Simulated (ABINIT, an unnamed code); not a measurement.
**How the form of the self-energy moves the gap of K2NaAlH6 (Fm-3m)**

How much does the gap of K2NaAlH6 (Fm-3m) depend on the approximation to the self-energy?

Main program and level: ABINIT 10.8.3; LDA and many-body steps on it, plane waves.

## 1. The structure

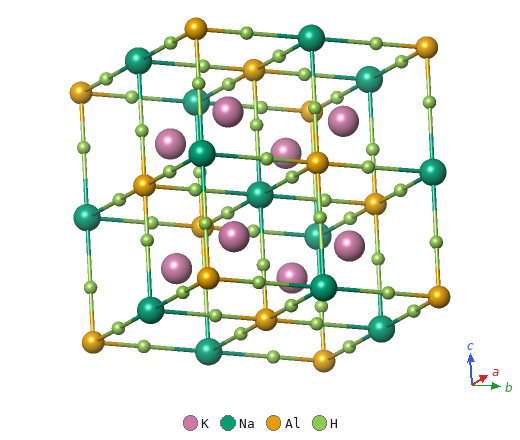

The starting structure, seen from a free direction (potassium pink, sodium teal, aluminium orange, hydrogen green). This picture shows the conventional cell, with its axes. Some periodic images of atoms are drawn too.

The cell and positions are those that the Materials Project relaxed with its own functionals (PBE, PBE+U or r2SCAN), kept fixed.

## 2. Empty states on the mesh, 2×2×2 mesh, 250 bands

This step: ABINIT 10.8.3; DFT, LDA, plane waves, norm-conserving pseudopotentials.

The sums over transitions need many empty states on a uniform mesh; this step solves for them.

File run.abi:

```
acell 3*1.0 Angstrom
rprim 
  0.000000000000 4.014033150000 4.014033150000
  4.014033150000 0.000000000000 4.014033150000
  4.014033150000 4.014033150000 0.000000000000
ntypat 4
znucl 19 11 13 1
natom 10
typat 1 1 2 3 4 4 4 4 4 4
xred 
  0.250000000000 0.250000000000 0.250000000000
  0.750000000000 0.750000000000 0.750000000000
  0.500000000000 0.500000000000 0.500000000000
  0.000000000000 0.000000000000 0.000000000000
  0.219525020000 0.780474980000 0.219525020000
  0.219525020000 0.780474980000 0.780474980000
  0.780474980000 0.219525020000 0.780474980000
  0.780474980000 0.219525020000 0.219525020000
  0.780474980000 0.780474980000 0.219525020000
  0.219525020000 0.219525020000 0.780474980000
pp_dirpath "pseudos"
pseudos "K.upf, Na.upf, Al.upf, H.upf"
ecut 38
ngkpt 2 2 2
nshiftk 1
shiftk 0 0 0
kptopt 1
chksymbreak 0
iscf -2
irdden 1
istwfk *1
nband 250
nbdbuf 22
tolwfr 1e-09
nstep 60
prtvol 0
indata_prefix "in"
outdata_prefix "out"
tmpdata_prefix "tmp"
```

Command:

```
OMP_NUM_THREADS=1 mpirun -n 4 abinit run.abi > log
```

Numbers of over 12 decimals in the logs are rounded to 6 here.

Log:

```text
.Version 10.8.3 of ABINIT. v10.8.2 released Aug 2026.

 Symmetries : space group Fm -3 m (#225); Bravais cF (face-center cubic)
[... echo of the input left out ...]
== DATASET  1 ==================================================================
-   mpi_nproc: 4, omp_nthreads: 1 (-1 if OMP is not activated)
-    --> not optimal distribution: autoparal keyword recommended in input file <--

--- !DatasetInfo
iteration_state: {dtset: 1, }
dimensions: {natom: 10, nkpt: 3, mband: 250, nsppol: 1, nspinor: 1, nspden: 1, mpw: 9841, }
cutoff_energies: {ecut:  38.0, pawecutdg:  -1.0, }
[...]
2.81201    2.81201    2.82354    2.82354    2.84564    2.84564    2.84564    2.84590
   2.84590    2.85235    2.85235    2.85235    2.88862    2.88870    2.88893    2.88907
   2.88935    2.89324
 prteigrs : prtvol=0 or 1, do not print more k-points.

== END DATASET(S) ==============================================================
================================================================================

 -outvars: echo values of variables after computation  --------
            nband         250
             nkpt           3
          spgroup         225
 [... the other variables as echoed above ...]

 Calculation completed.
```

The job ended after 2 min (4 MPI ranks of Arm Neoverse V2, shared host; peak memory 0.5 GiB).

This step gave:

```
gap                                                           : 2.023 eV
k of the valence top                                          : 0.5, 0.5, 0
k of the conduction bottom                                    : 0, 0, 0
least direct gap                                              : 2.510 eV
k points computed                                             : 3
lowest point of the top converged band, above the valence top : 72.1956 eV
```

On this mesh the gap is 2.023 eV.

The density comes from a self-consistent run that is not shown.

## 3. Screening, 2×2×2 mesh, 103 bands, screening to 114.3 eV

The RPA dielectric matrix is built and inverted for each q.

This step: RPA screening on LDA, plane waves, norm-conserving pseudopotentials.

run.abi: that of step 2 with these lines changed.

```diff
@@ -28,10 +28,11 @@
 chksymbreak 0
-iscf -2
-irdden 1
 istwfk *1
-nband 250
-nbdbuf 22
-tolwfr 1e-09
-nstep 60
-prtvol 0
+occopt 1
+irdwfk 1
+optdriver 3
+nband 103
+ecuteps 4.2
+inclvkb 2
+awtr 1
+symchi 1
 indata_prefix "in"
```

Log:

```text
.Version 10.8.3 of ABINIT. v10.8.2 released Aug 2026.

 Symmetries : space group Fm -3 m (#225); Bravais cF (face-center cubic)
[... echo of the input left out ...]
== DATASET  1 ==================================================================
-   mpi_nproc: 4, omp_nthreads: 1 (-1 if OMP is not activated)

--- !DatasetInfo
iteration_state: {dtset: 1, }
dimensions: {natom: 10, nkpt: 3, mband: 103, nsppol: 1, nspinor: 1, nspden: 1, mpw: 9841, }
cutoff_energies: {ecut:  38.0, pawecutdg:  -1.0, }
electrons: {nelect:   3.60000000E+01, charge:   0.00000000E+00, occopt:   1.00000000E+00, tsmear:   1.00000000E-02, }

 SCREENING: Calculation of the susceptibility and dielectric matrices

 Based on a program developped by R.W. Godby, V. Olevano, G. Onida, and L. Reining.
 Incorporated in ABINIT by V. Olevano, G.-M. Rignanese, and M. Torrent.
.Using double precision arithmetic ; gwpc =  8

[... cell and pseudopotentials left out ...]
--------------------------------------------------------------------------------

 ==== K-mesh for the wavefunctions ====
 Number of points in the irreducible wedge :     3
[... list of points left out ...]
 Together with 48 symmetry operations and time-reversal symmetry
 yields     8 points in the full Brillouin Zone.

 ==== Q-mesh for the screening function ====
 Number of points in the irreducible wedge :     3
[... list of points left out ...]
 Together with 48 symmetry operations and time-reversal symmetry
 yields     8 points in the full Brillouin Zone.

 setmesh: FFT mesh size selected  =    40x   40x   40
          total number of points  =        64000

 vcoul_init : cutoff-mode = AUXILIARY_FUNCTION
 q-points for optical limit:   1
     1)      0.000010    0.000020    0.000030

- screening: taking advantage of time-reversal symmetry
- Maximum band index for partially occupied states nbvw = 18
- Remaining bands to be divided among processors   nbcw = 85
- Number of bands treated by each node ~21

 Number of electrons calculated from density =   36.0000; Expected =   36.0000
 average of density, n =  0.041241
 r_s =    1.7955
 omega_plasma =   19.5894 [eV]

 calculating chi0 at frequencies [eV] :
  1    0.000000E+00    0.000000E+00
  2    0.000000E+00    1.958944E+01

--------------------------------------------------------------------------------
  q-point number  1        q = ( 0.000000, 0.000000, 0.000000) [r.l.u.]
--------------------------------------------------------------------------------
[... chi0 elements left out ...]
 For q-point:  0.000010 0.000020 0.000030
  dielectric constant =   3.7718
  dielectric constant without local fields =   4.3133

  Average fulfillment of the sum rule on Im[epsilon] for q-point    1 :     53.10  [%]
[... wings left out ...]
  q-point number  2        q = ( 0.500000, 0.000000, 0.000000) [r.l.u.]
--------------------------------------------------------------------------------
[... chi0 elements left out ...]
  Average fulfillment of the sum rule on Im[epsilon] for q-point    2 :     58.44  [%]

 [... 1 further q-points ...]
```

Elapsed: 14 s, on 4 MPI ranks; peak memory 1.4 GiB.

This step gave:

| Property | Result |
| --- | --- |
| ε∞ with local fields, on this mesh, along the program's q direction | 3.772 |
| the same without local fields | 4.313 |
| plasma frequency | 19.59 eV |
| plane waves in the screening matrix | 339 |

Local fields lower ε∞ by 13 %. On a Γ-centred mesh this coarse the value itself is usually too large, while a short band sum pulls it down.

## 4. G0W0, Godby-Needs plasmon pole

The self-energy is evaluated for the states that the input lists, and the levels follow from it, in one-shot runs by the linearised quasiparticle equation.

This step: G0W0 on LDA, plane waves, norm-conserving pseudopotentials.

run.abi: that of step 3 with these lines changed.

```diff
@@ -31,8 +31,17 @@
 irdwfk 1
-optdriver 3
+optdriver 4
 nband 103
+gwcalctyp 0
+ecutsigx 38
+symsigma 1
+nkptgw 2
+kptgw 
+  0.5000000000 0.5000000000 0.0000000000
+  0.0000000000 0.0000000000 0.0000000000
+bdgw 
+  17 21
+  17 22
 ecuteps 4.2
-inclvkb 2
-awtr 1
-symchi 1
+irdscr 1
+ppmodel 1
 indata_prefix "in"
```

Log:

```text
.Version 10.8.3 of ABINIT. v10.8.2 released Aug 2026.

 Symmetries : space group Fm -3 m (#225); Bravais cF (face-center cubic)
[... echo of the input left out ...]
== DATASET  1 ==================================================================
-   mpi_nproc: 4, omp_nthreads: 1 (-1 if OMP is not activated)

--- !DatasetInfo
iteration_state: {dtset: 1, }
dimensions: {natom: 10, nkpt: 3, mband: 103, nsppol: 1, nspinor: 1, nspden: 1, mpw: 9841, }
cutoff_energies: {ecut:  38.0, pawecutdg:  -1.0, }
electrons: {nelect:   3.60000000E+01, charge:   0.00000000E+00, occopt:   1.00000000E+00, tsmear:   1.00000000E-02, }

 SIGMA: Calculation of the GW corrections

 Based on a program developped by R.W. Godby, V. Olevano, G. Onida, and L. Reining.
 Incorporated in ABINIT by V. Olevano, G.-M. Rignanese, and M. Torrent.
.Using double precision arithmetic ; gwpc =  8

[... cell and pseudopotentials left out ...]
--------------------------------------------------------------------------------

 ==== K-mesh for the wavefunctions ====
 Number of points in the irreducible wedge :     3
[... list of points left out ...]
 Together with 48 symmetry operations and time-reversal symmetry
 yields     8 points in the full Brillouin Zone.

 ==== Q-mesh for screening function ====
 Number of points in the irreducible wedge :     3
[... list of points left out ...]
 Together with 48 symmetry operations and time-reversal symmetry
 yields     8 points in the full Brillouin Zone.

 vcoul_init : cutoff-mode = AUXILIARY_FUNCTION
 q-points for optical limit:   1
     1)      0.000010    0.000020    0.000030
 setmesh: FFT mesh size selected  =    60x   60x   60
          total number of points  =       216000

 Number of electrons calculated from density =   36.0000; Expected =   36.0000
 average of density, n =  0.041241
 r_s =    1.7955
 omega_plasma =   19.5894 [eV]

 === KS Band Gaps ===
  >>>> For spin  1
   Minimum direct gap =   2.5103 [eV], located at k-point      :   0.0000  0.0000  0.0000
   Fundamental gap    =   2.0231 [eV], Top of valence bands at :   0.5000  0.5000  0.0000
                                       Bottom of conduction at :   0.0000  0.0000  0.0000
 SIGMA fundamental parameters:
 PLASMON POLE MODEL  1
 number of plane-waves for SigmaX                 9841
 number of plane-waves for SigmaC and W            339
 number of plane-waves for wavefunctions          9841
 number of bands                                   103
 number of independent spin polarizations            1
 number of spinorial components                      1
 number of k-points in IBZ                           3
 number of q-points in IBZ                           3
 number of symmetry operations                      48
 number of k-points in BZ                            8
 number of q-points in BZ                            8
 number of frequencies for dSigma/dE                 9
 frequency step for dSigma/dE [eV]                0.25
 number of omega for Sigma on real axis              0
 max omega for Sigma on real axis  [eV]           0.00
 zcut for avoiding poles [eV]                     0.10

 EPSILON^-1 parameters (SCR file):
 dimension of the eps^-1 matrix on file            339
 dimension of the eps^-1 matrix used               339
 number of plane-waves for wavefunctions          9841
 number of bands                                   103
 number of q-points in IBZ                           3
 number of frequencies                               2
 number of real frequencies                          1
 number of imag frequencies                          1

 matrix elements of self-energy operator (all in [eV])

 Perturbative Calculation

--- !SelfEnergy_ee
iteration_state: {dtset: 1, }
kpoint     : [   0.500,    0.500,    0.000, ]
spin       : 1
KS_gap     :    3.228
QP_gap     :    5.541
Delta_QP_KS:    2.313
data: !SigmaeeData |
     Band     E0 <VxcDFT>   SigX SigC(E0)      Z dSigC/dE  Sig(E)    E-E0       E
       17  -0.040 -10.253 -13.342   1.935   0.801  -0.248 -11.178  -0.925  -0.965
       18   1.874 -11.170 -14.166   1.875   0.800  -0.250 -12.067  -0.897   0.978
       19   5.103  -8.263  -3.503  -3.070   0.838  -0.194  -6.846   1.416   6.519
       20   7.206  -9.407  -4.181  -3.184   0.829  -0.206  -7.714   1.693   8.898
       21   7.206  -9.407  -4.181  -3.184   0.829  -0.206  -7.714   1.693   8.898

--- !SelfEnergy_ee
iteration_state: {dtset: 1, }
kpoint     : [   0.000,    0.000,    0.000, ]
spin       : 1
KS_gap     :    2.510
QP_gap     :    4.627
Delta_QP_KS:    2.117
data: !SigmaeeData |
     Band     E0 <VxcDFT>   SigX SigC(E0)      Z dSigC/dE  Sig(E)    E-E0       E
       17   1.387 -10.771 -13.695   1.853   0.801  -0.248 -11.628  -0.858   0.529
       18   1.387 -10.771 -13.695   1.853   0.801  -0.248 -11.628  -0.858   0.529
       19   3.897  -8.623  -4.189  -2.921   0.832  -0.202  -7.364   1.260   5.157
       20   7.209  -8.631  -3.820  -3.238   0.830  -0.205  -7.325   1.306   8.515
       21   7.209  -8.631  -3.820  -3.238   0.830  -0.205  -7.325   1.306   8.515
       22   7.209  -8.631  -3.820  -3.238   0.830  -0.205  -7.325   1.306   8.515

== END DATASET(S) ==============================================================
================================================================================

 -outvars: echo values of variables after computation  --------
           etotal      0.0000000000E+00
            nband         103
             nkpt           3
          spgroup         225
 [... the other variables as echoed above ...]

 Calculation completed.
```

It took 8.7 s on 4 MPI ranks; peak memory 1 GiB.

This step gave:

```yaml
g0w0_gap_on_the_points_computed: 4.179 eV
starting_gap_on_the_mesh: 2.023 eV
k_of_the_valence_top: 0.5, 0.5, 0
k_of_the_conduction_bottom: 0, 0, 0
z_at_the_valence_top: 0.8
z_at_the_conduction_bottom: 0.832
least_direct_g0w0_gap_on_the_computed_points: 4.628 eV
```

The gap on the mesh goes from 2.02 eV to 4.18 eV, a correction of +2.16 eV.

## 5. G0W0, Engel-Farid plasmon pole

run.abi: that of step 4 with these lines changed.

```diff
@@ -45,3 +45,3 @@
 irdscr 1
-ppmodel 1
+ppmodel 4
 indata_prefix "in"
```

Log:

```text
.Version 10.8.3 of ABINIT. v10.8.2 released Aug 2026.

 Symmetries : space group Fm -3 m (#225); Bravais cF (face-center cubic)
[... echo of the input left out ...]
== DATASET  1 ==================================================================
-   mpi_nproc: 4, omp_nthreads: 1 (-1 if OMP is not activated)

--- !DatasetInfo
iteration_state: {dtset: 1, }
dimensions: {natom: 10, nkpt: 3, mband: 103, nsppol: 1, nspinor: 1, nspden: 1, mpw: 9841, }
cutoff_energies: {ecut:  38.0, pawecutdg:  -1.0, }
electrons: {nelect:   3.60000000E+01, charge:   0.00000000E+00, occopt:   1.00000000E+00, tsmear:   1.00000000E-02, }

 SIGMA: Calculation of the GW corrections

 Based on a program developped by R.W. Godby, V. Olevano, G. Onida, and L. Reining.
 Incorporated in ABINIT by V. Olevano, G.-M. Rignanese, and M. Torrent.
.Using double precision arithmetic ; gwpc =  8

[... cell and pseudopotentials left out ...]
--------------------------------------------------------------------------------

 ==== K-mesh for the wavefunctions ====
 Number of points in the irreducible wedge :     3
[... list of points left out ...]
 Together with 48 symmetry operations and time-reversal symmetry
 yields     8 points in the full Brillouin Zone.

 ==== Q-mesh for screening function ====
 Number of points in the irreducible wedge :     3
[... list of points left out ...]
 Together with 48 symmetry operations and time-reversal symmetry
 yields     8 points in the full Brillouin Zone.

 vcoul_init : cutoff-mode = AUXILIARY_FUNCTION
 q-points for optical limit:   1
     1)      0.000010    0.000020    0.000030
 setmesh: FFT mesh size selected  =    60x   60x   60
          total number of points  =       216000

 Number of electrons calculated from density =   36.0000; Expected =   36.0000
[...]
number of omega for Sigma on real axis              0
 max omega for Sigma on real axis  [eV]           0.00
 zcut for avoiding poles [eV]                     0.10

 EPSILON^-1 parameters (SCR file):
 dimension of the eps^-1 matrix on file            339
 dimension of the eps^-1 matrix used               339
 number of plane-waves for wavefunctions          9841
 number of bands                                   103
 number of q-points in IBZ                           3
 number of frequencies                               2
 number of real frequencies                          1
 number of imag frequencies                          1

 matrix elements of self-energy operator (all in [eV])

 Perturbative Calculation

--- !SelfEnergy_ee
iteration_state: {dtset: 1, }
kpoint     : [   0.500,    0.500,    0.000, ]
spin       : 1
KS_gap     :    3.228
QP_gap     :    5.524
Delta_QP_KS:    2.296
data: !SigmaeeData |
     Band     E0 <VxcDFT>   SigX SigC(E0)      Z dSigC/dE  Sig(E)    E-E0       E
       17  -0.040 -10.253 -13.342   1.856   0.805  -0.242 -11.246  -0.993  -1.033
       18   1.874 -11.170 -14.166   1.815   0.806  -0.240 -12.123  -0.952   0.922
       19   5.103  -8.263  -3.503  -3.175   0.848  -0.180  -6.919   1.344   6.446
[...]
--- !SelfEnergy_ee
iteration_state: {dtset: 1, }
kpoint     : [   0.000,    0.000,    0.000, ]
spin       : 1
KS_gap     :    2.510
QP_gap     :    4.633
Delta_QP_KS:    2.123
data: !SigmaeeData |
     Band     E0 <VxcDFT>   SigX SigC(E0)      Z dSigC/dE  Sig(E)    E-E0       E
[...]
21   7.209  -8.631  -3.820  -3.303   0.841  -0.189  -7.363   1.268   8.478
       22   7.209  -8.631  -3.820  -3.303   0.841  -0.189  -7.363   1.268   8.478

== END DATASET(S) ==============================================================
================================================================================

 -outvars: echo values of variables after computation  --------
           etotal      0.0000000000E+00
            nband         103
             nkpt           3
          spgroup         225
 [... the other variables as echoed above ...]

 Calculation completed.
```

Elapsed: 6.8 s, on 4 MPI ranks; peak memory 1.1 GiB; 27 s of CPU time.

This step gave:

| Quantity | Value |
| --- | --- |
| G0W0 gap on the points computed | 4.176 eV |
| starting gap on the mesh | 2.023 eV |
| k of the valence top | 0.5, 0.5, 0 |
| k of the conduction bottom | 0, 0, 0 |
| Z at the valence top | 0.806 |
| Z at the conduction bottom | 0.84 |
| least direct G0W0 gap on the computed points | 4.634 eV |

Against G0W0 in ABINIT (2×2×2 mesh, 103 bands, screening to 114.3 eV, Godby-Needs plasmon pole), the gap moves by −0.003 eV.

## 6. G0W0, von der Linden-Horsch plasmon pole

run.abi: that of step 5 with these lines changed.

```diff
@@ -45,3 +45,3 @@
 irdscr 1
-ppmodel 4
+ppmodel 3
 indata_prefix "in"
```

Log:

```text
.Version 10.8.3 of ABINIT. v10.8.2 released Aug 2026.

 Symmetries : space group Fm -3 m (#225); Bravais cF (face-center cubic)
[... echo of the input left out ...]
== DATASET  1 ==================================================================
-   mpi_nproc: 4, omp_nthreads: 1 (-1 if OMP is not activated)

--- !DatasetInfo
iteration_state: {dtset: 1, }
dimensions: {natom: 10, nkpt: 3, mband: 103, nsppol: 1, nspinor: 1, nspden: 1, mpw: 9841, }
cutoff_energies: {ecut:  38.0, pawecutdg:  -1.0, }
[...]
Band     E0 <VxcDFT>   SigX SigC(E0)      Z dSigC/dE  Sig(E)    E-E0       E
[...]
21   7.209  -8.631  -3.820  -3.448   0.884  -0.132  -7.427   1.204   8.414
       22   7.209  -8.631  -3.820  -3.448   0.884  -0.132  -7.427   1.204   8.414

== END DATASET(S) ==============================================================
================================================================================

 -outvars: echo values of variables after computation  --------
           etotal      0.0000000000E+00
            nband         103
             nkpt           3
          spgroup         225
 [... the other variables as echoed above ...]

 Calculation completed.
```

Run time: 6.2 s. Hardware: 4 MPI ranks; peak memory 1 GiB; 24 s of CPU time.

This step gave:

| Item | Value |
| --- | --- |
| G0W0 gap on the points computed | 4.289 eV |
| starting gap on the mesh | 2.023 eV |
| k of the valence top | 0.5, 0.5, 0 |
| k of the conduction bottom | 0, 0, 0 |
| least direct G0W0 gap on the computed points | 4.761 eV |

Against G0W0 in ABINIT (2×2×2 mesh, 103 bands, screening to 114.3 eV, Godby-Needs plasmon pole), the gap moves by +0.110 eV.

(Continued in part 2 of 2.)

[Paths, hosts, dates, memory and timing lines, banners, echoed tables and standing remarks are left out of the program output.]

[Logs are printed without paths, hosts, clocks, repeated set-up lines and the standing remarks that a program may print on its own settings, such as how far it seeks lower states.]

[Runs of the session that timed out or met a known fault of the program may be left out.]

[Hosts, paths, dates, database ids (printed as entryN), source tags and the programs' standing remarks are cut or masked in the printed files.]

[G0W0 gaps are taken among the corrected bands and points alone; a level outside them can change the order at an edge.]

[Where the unnamed code stands beside ABINIT at settings called matched, ABINIT's density can come from a denser mesh and the files from another edition; pairs whose starting gaps differed by over 0.03 eV were left out, so agreement reads better than it is.]
